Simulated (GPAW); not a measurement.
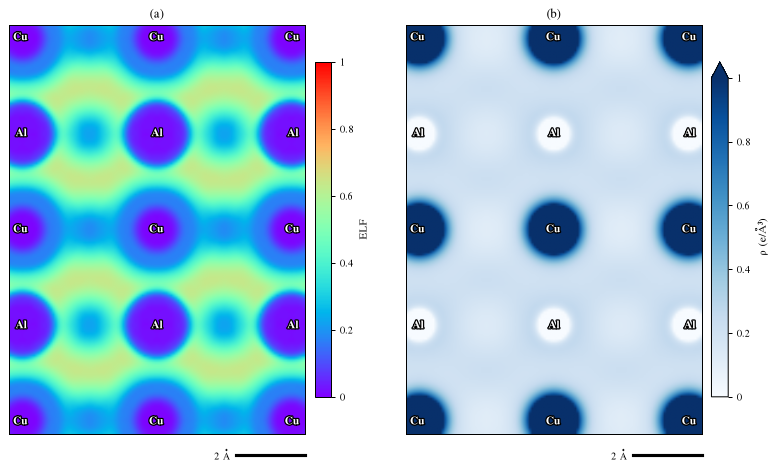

The picture shows: Al3Cu. (a) ELF; (b) valence electron density on the (101) plane of the conventional cell.

Space group Pm-3m; a structure from a database of computed crystals, not necessarily the ambient phase; computed pressure about −2 GPa in this cell.

These are results of Kohn-Sham DFT of a periodic cell, PBEsol, PAW data sets made by gpaw-setup for the functional in GPAW 26.7.0, not measurements.

The density is the valence pseudo-density of a PAW calculation; it isn't the true density close to the nuclei.

**Interpret the plot.**

Atoms in the plane: Cu and Al. Al–Cu (2.77 Å): the density is about 0.21 e/Å³ at the midpoint; the ELF is about 0.40 at the midpoint. Between the atoms the lowest density in this plane is 0.11 e/Å³.

The PBEsol single point behind this (4 atoms in its input) took 66 s (wall time) on one thread of Intel Xeon at 2.5 GHz (Skylake/Cascade Lake). The host was shared, so the time is rough.
